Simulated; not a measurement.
# The band structure of YAl₃

YAl₃ in the cubic space group Pm3̄m, a = 4.240 Å. The bands below were computed with r²SCAN (a plane-wave cutoff of 500 eV and 10 × 10 × 10 k-points). Dots are the computed points. Zero is the Fermi level.

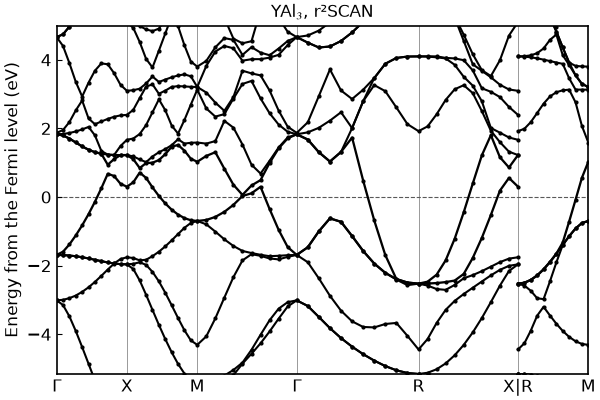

There is no gap: two bands pass through the Fermi level on the path. The lowest of them runs from −2.53 eV at R to 0.71 eV between X and M (about 18 % of the way from X). Another, higher up, runs from −2.53 eV at R to 1.83 eV at Γ. Whether YAl₃ takes this structure at room conditions isn't tested here.

Cost of the run (SCF, bands and DOS, r2SCAN, YAl3, 4 atoms, k-mesh 10×10×10, cutoff 500 eV, dense mesh 14×14×14): 7.1 s of wall time on 4 threads of Arm Neoverse V2, shared host.
